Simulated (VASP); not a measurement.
# Electron bands of Sb

Antimony (Sb) in the trigonal space group R3̄m, with a = 4.378 Å and c = 11.601 Å. The bands below were calculated in VASP with the PBE functional (6 × 6 × 6 k-points). Zero is the Fermi level.

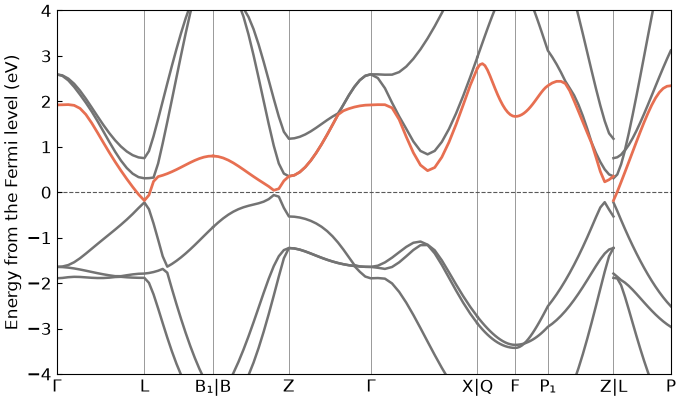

One band crosses the Fermi level on these lines, so there is no gap. It runs from −0.18 eV at L to 2.83 eV between Q and F (about 13 % of the way from Q). No spin–orbit coupling is included, which for Sb changes the bands noticeably.

The run (VASP, SCF and bands, PBE, Sb, 2 atoms, k-mesh 6×6×6, cutoff 400 eV) took 21 s on 2 MPI ranks of Intel Xeon 6975P-C (Granite Rapids), shared host.
